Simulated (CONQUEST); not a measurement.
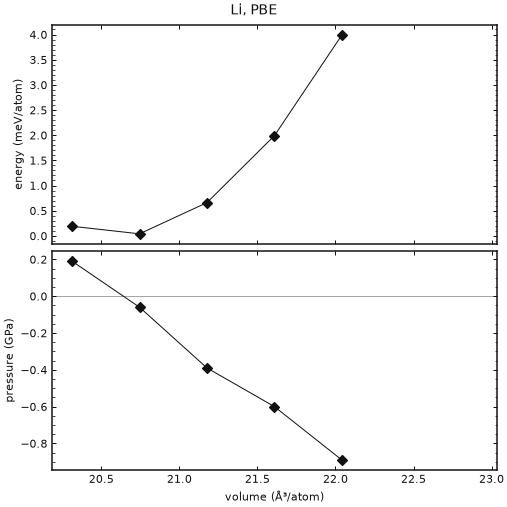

The figure shows the energy and pressure against volume for Li, space group Im-3m (No. 229).

Cell as given: a = 3.509 Å, b = 3.509 Å, c = 3.509 Å, α = 90.00°, β = 90.00°, γ = 90.00°; 2 atoms.

Calculation (CONQUEST 1.3): DFT in numerical atomic orbitals with pseudopotentials, no spin polarisation; energies at scaled volumes of the given cell, shape and fractions fixed, counted from the fit's minimum, third-order Birch-Murnaghan fit. Level: PBE.

- k mesh: 8×8×8
- occupations: Fermi–Dirac
- smearing width: 0.05 eV
- potentials: PseudoDojo NC PBE
- program settings: basis DZP, grid points 36,36,36

The points at volume 22.47 Å³/atom and 22.91 Å³/atom are left out of the plot. What values does the calculation give there?

| volume (Å³/atom) | energy (meV/atom) | pressure (GPa) |
| --- | --- | --- |
| 22.47 | 6.57 | −1.04 |
| 22.91 | 9.73 | −1.30 |

The PBE equation of state behind this took 6.1 min of wall time on one thread of AMD EPYC 7571. The host was shared with other jobs, which can slow a run.
